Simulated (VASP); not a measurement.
# Counting the atoms in a cell of BaRu₂As₂

BaRu₂As₂ in the tetragonal space group I4/mmm, a = 4.120 Å and c = 11.763 Å. Cell and atoms were relaxed with PBEsol with D3(BJ) dispersion in VASP.

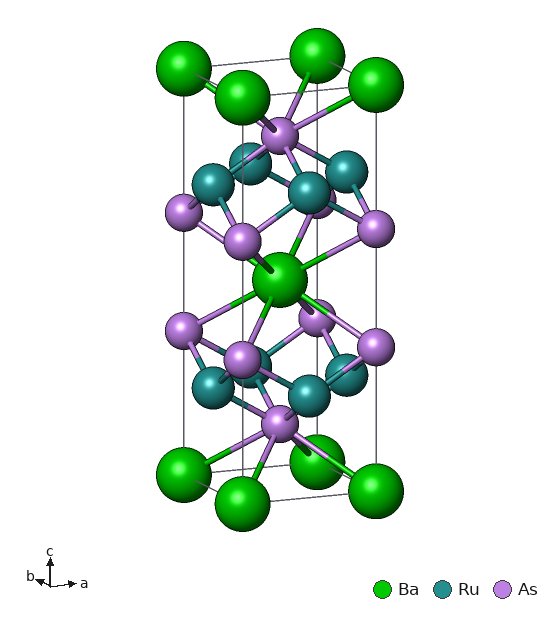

The picture shows more atoms than one cell owns: a corner is shared by eight cells, an edge by four and a face by two. That gives:

| element | place | drawn | share of each | atoms |
| --- | --- | --- | --- | --- |
| Ba | at a corner | 8 | 1/8 | 1 |
| Ba | inside | 1 | 1 | 1 |
| Ru | on a face | 8 | 1/2 | 4 |
| As | on an edge | 8 | 1/4 | 2 |
| As | inside | 2 | 1 | 2 |

So the cell holds 2 Ba, 4 Ru and 4 As, which is two formula units of BaRu₂As₂.

Its volume is 199.66 Å³ and the atoms in it weigh 978.62 u, so the density is 978.62 × 1.6605 / 199.66 = 8.14 g/cm³.

Cost of the run (VASP, cell relaxation, PBEsol+D3(BJ), BaAs2Ru2, 5 atoms, k-mesh 10×10×10, cutoff 450 eV): 2.5 min of wall time on 8 MPI ranks of AMD EPYC 9R45 (Zen 5), shared host.
